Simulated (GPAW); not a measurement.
# Na: plasmons and their dispersion

Wanted: the plasmon energy of Na and how it moves with q. The cell comes from an older database entry, whose edges can differ from later determinations, mostly by under a per cent.

Method: DFT, PBE, plane-wave PAW (GPAW data sets), scalar-relativistic, RPA, finite momentum transfer, in GPAW 26.7.0.

The database entry behind the starting cell differs from later determinations by our own check (0.1 to 0.3 % short, probably kX units), so it need not match the best structure at ambient conditions.

### Step 1. Set-up

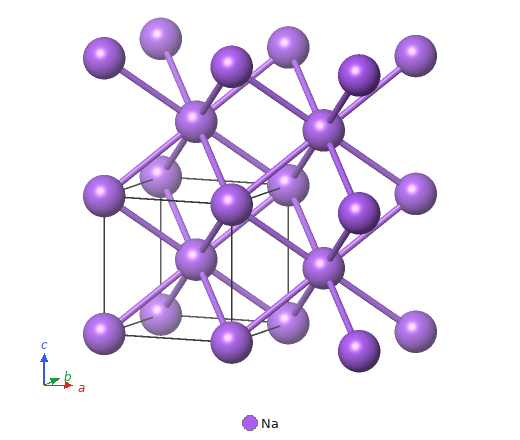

The starting structure, seen slightly off an axis (sodium purple). 2×1×2 cells are drawn. This picture shows the conventional cell, with its axes. Some periodic images of atoms are drawn too.

As a file:

```cif
data_structure
_symmetry_space_group_name_H-M 'Im-3m'
_symmetry_Int_Tables_number 229
_cell_length_a 4.2820
_cell_length_b 4.2820
_cell_length_c 4.2820
_cell_angle_alpha 90.000
_cell_angle_beta 90.000
_cell_angle_gamma 90.000
_cell_volume 78.51
loop_
_atom_site_label
_atom_site_type_symbol
_atom_site_symmetry_multiplicity
_atom_site_Wyckoff_symbol
_atom_site_fract_x
_atom_site_fract_y
_atom_site_fract_z
_atom_site_occupancy
Na1 Na 2 a 0.00000 0.00000 0.00000 1
```

### Step 2. Bands for the response

At the fixed density, many empty bands are solved on the mesh of the response, since the spectrum sums over them.

This step: DFT, PBE, plane-wave PAW (GPAW data sets), scalar-relativistic, bands at fixed density (GPAW 26.7.0).

nscf.py

```python
from ase.dft.bandgap import bandgap
from gpaw import GPAW, FermiDirac

calc = GPAW('gs.gpw').fixed_density(kpts={'size': (14, 14, 14), 'gamma': True}, nbands=41, convergence={'bands': 35},
                                    occupations=FermiDirac(0.05), txt='nscf.txt')
print('gap (eV)', bandgap(calc, output=None)[0])
print('direct gap (eV)', bandgap(calc, direct=True, output=None)[0])
print('top band over the Fermi level (eV)', min(calc.get_eigenvalues(kpt=k)[34] for k in range(len(calc.get_ibz_k_points()))) - calc.get_fermi_level())
calc.write('full.gpw', mode='all')
```

The run is started by

```sh
$ OMP_NUM_THREADS=1 python nscf.py
```

Numbers of over 12 decimals in the logs are rounded to 6 here.

What it wrote:

```text
Diagonalizing LCAO Hamiltonian
Converting LCAO to pw mode
convergence criteria:
- Maximum integral of absolute [eigenst]ate change: 4e-08 eV^2 / valence electron
maximum number of iterations: 150

SCF iterations
|iter     |      energy | eigst |  dens |
|iter:   1||             | +4.07 |       |
|iter:   2||             | +2.65 |       |
|iter:   3||             | +1.45 |       |
[...]
|iter:  17||             | -6.35 |       |
|iter:  18||             | -6.67 |       |
|iter:  19||             | -7.41c|       |
SCF steps: 19
  __  _  _
 | _ |_)|_||  |
 |__||  | ||/\| - 26.7.0

Versions:
  Python: 3.12.14
  ASE:    3.29.0
  Numpy:  2.5.5
  Scipy:  1.18.1
  Libxc:  7.0.0

Input parameters:
  mode=PW(ecut=500.0),
  convergence={'bands': 35},
  gpts=array([20, 20, 20]),
  kpts=MonkhorstPack(size=(14, 14, 14), gamma=True),
  maxiter=150,
  nbands=41,
  occupations=Occupations(name='fermi-dirac', width=0.05, fixmagmom=False),
  parallel={},
  xc=XC(name='PBE')

--- standard output ---
gap (eV) 0.0
direct gap (eV) 0.0
top band over the Fermi level (eV) 37.747279
```

Run time: 76 s. Hardware: 1 thread of Arm Neoverse V2, shared host; peak memory 0.21 GiB.

### Step 3. Loss at finite momentum

The inverse dielectric function at finite momentum is what electrons and inelastic X-rays measure.

This step: DFT, PBE, plane-wave PAW (GPAW data sets), scalar-relativistic, RPA, finite momentum transfer (GPAW 26.7.0).

eels.py

```python
import numpy as np
from gpaw.response.df import DielectricFunction

df = DielectricFunction('full.gpw', frequencies={'type': 'nonlinear', 'domega0': 0.03, 'omega2': 8},
                        ecut=50,
                        eta=0.15,
                        nbands=35,
                        txt='df.txt')
for i, q_c in enumerate([[0.0714285714, 0.0000000000, 0.0000000000], [0.1428571429, 0.0000000000, 0.0000000000], [0.2142857143, 0.0000000000, 0.0000000000], [0.2857142857, 0.0000000000, 0.0000000000], [0.3571428571, 0.0000000000, 0.0000000000], [0.4285714286, 0.0000000000, 0.0000000000]]):
    df.get_eels_spectrum(xc='RPA', q_c=np.array(q_c), filename=f'eels_{i}.csv')
```

The run is started by

```sh
$ OMP_NUM_THREADS=1 python eels.py
```

What it wrote:

```text
Using integrator: PointIntegrator
NonLinearFrequencyDescriptor(from 0.000 to 73.623 eV, 511 points)
Nonperiodic BCs:  [False False False]
Using integrator: PointIntegrator
NonLinearFrequencyDescriptor(from 0.000 to 73.623 eV, 511 points)
Nonperiodic BCs:  [False False False]
Using integrator: PointIntegrator

Calculating chi0 body with:
    Ground state adapter containing:
    Number of spins: 1
    Number of kpoints: 2744
    Number of irreducible kpoints: 104
    Number of completely occupied states: 3
    Number of partially occupied states: 4

    Linear response parametrization:
    q_c: [0.0714285714, 0.0, 0.0]
    Number of frequency points: 511
    Planewave cutoff: 50.0
    Number of bands: 35
    Number of planewaves: 33
    Broadening (eta): 0.15

Integrating chi0 body.

Symmetries of q_c:
    Direct symmetries (Uq -> q): 4
    Indirect symmetries (TUq -> q): 0
In total 4 allowed symmetries.

791 groups of equivalent kpoints. 71.173469% reduction.

Integral kind: spectral function
```

Wall time 84 s (1 thread); peak memory 0.19 GiB.

Numbers from this step:

- centre of weight of the strongest loss peak in the window: 5.735 eV

The loss function −Im 1/ε(q,E) has structure finer than the step of the table below, so its rows give means over 5 eV, whole bins alone (the curve runs from 0 to 36 eV). Peaks (eV: height): q = 0.15 Å⁻¹ 5.7: 13.4; q = 0.30 Å⁻¹ 5.9: 12.8; q = 0.44 Å⁻¹ 6.2: 11.6; q = 0.59 Å⁻¹ 6.7: 9.74; q = 0.74 Å⁻¹ 7.4: 7.14.

The momentum lies along (0.00, 0.71, 0.71); sum at mesh points, not converged in k. Loss function −Im 1/ε(q,E) against energy loss; means over each step:

| energy loss (eV) | q = 0.15 Å⁻¹ | q = 0.30 Å⁻¹ | q = 0.44 Å⁻¹ | q = 0.59 Å⁻¹ | q = 0.74 Å⁻¹ | q = 0.89 Å⁻¹ |
| --- | --- | --- | --- | --- | --- | --- |
| 5 | 1.60 | 1.55 | 1.46 | 1.33 | 0.893 | 0.475 |
| 10 | 0.0559 | 0.0612 | 0.0751 | 0.116 | 0.464 | 0.783 |
| 15 | 0.0147 | 0.0151 | 0.0155 | 0.0153 | 0.0149 | 0.0154 |
| 20 | 0.00844 | 0.00781 | 0.00689 | 0.00640 | 0.00633 | 0.00646 |
| 25 | 0.0205 | 0.0201 | 0.0197 | 0.0195 | 0.0192 | 0.0188 |
| 30 | 0.0433 | 0.0437 | 0.0436 | 0.0432 | 0.0423 | 0.0409 |

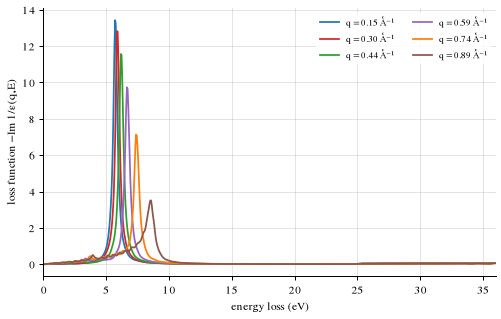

Loss function −Im 1/ε(q,E) against energy loss.

### Step 4. Summary of results

```yaml
centre_of_weight_of_the_strongest_loss_peak_in_the_window: 5.74 eV
```

What this shows: At q = 0.15 Å⁻¹ the loss function has distinct maxima near 5.7 eV. Loss at finite momentum: the centre of weight of the main loss peak, taken over the points above half height, moves from 5.7 eV at q = 0.15 Å⁻¹ to 8.5 eV at 0.89 Å⁻¹. Heights and fine structure depend on the k-mesh and the broadening typed. The window ends at 36 eV, and stronger loss can lie above it. 

[Machine, clock and banner lines and Python warnings are left out of the logs.]

[Logs are printed without paths, hosts, clocks, repeated set-up lines and the standing remarks that a program may print on its own settings, such as how far it seeks lower states.]

[Hosts, paths, dates, database ids (printed as entryN), source tags and the programs' standing remarks are cut or masked in the printed files.]
